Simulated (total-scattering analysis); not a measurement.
# Pair function of liquid Fe

432 atoms of liquid Fe at 2630 K were simulated by classical molecular dynamics, MEAM Al-Si-Mg-Cu-Fe potential (Jelinek et al., Phys. Rev. B 85, 245102 (2012)). The density is 6.59 g/cm³. All curves are averages over 5.2 ps.

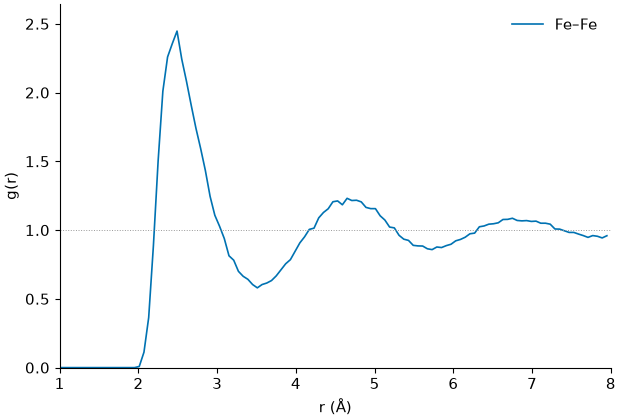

The Fe–Fe curve has its first peak at 2.48 Å and its first minimum at 3.54 Å. Counting up to there gives 12.67 Fe atoms around each Fe. g(r) doesn't fall to zero there (it stays at 0.60), so the count depends somewhat on where the shell is taken to end. At larger r the curves settle towards 1, since the order is only local.

The run (LAMMPS, dynamics of 29067 steps in all, Fe, 432 atoms) took 3.2 min on 1 thread of Arm Neoverse V1, shared host.
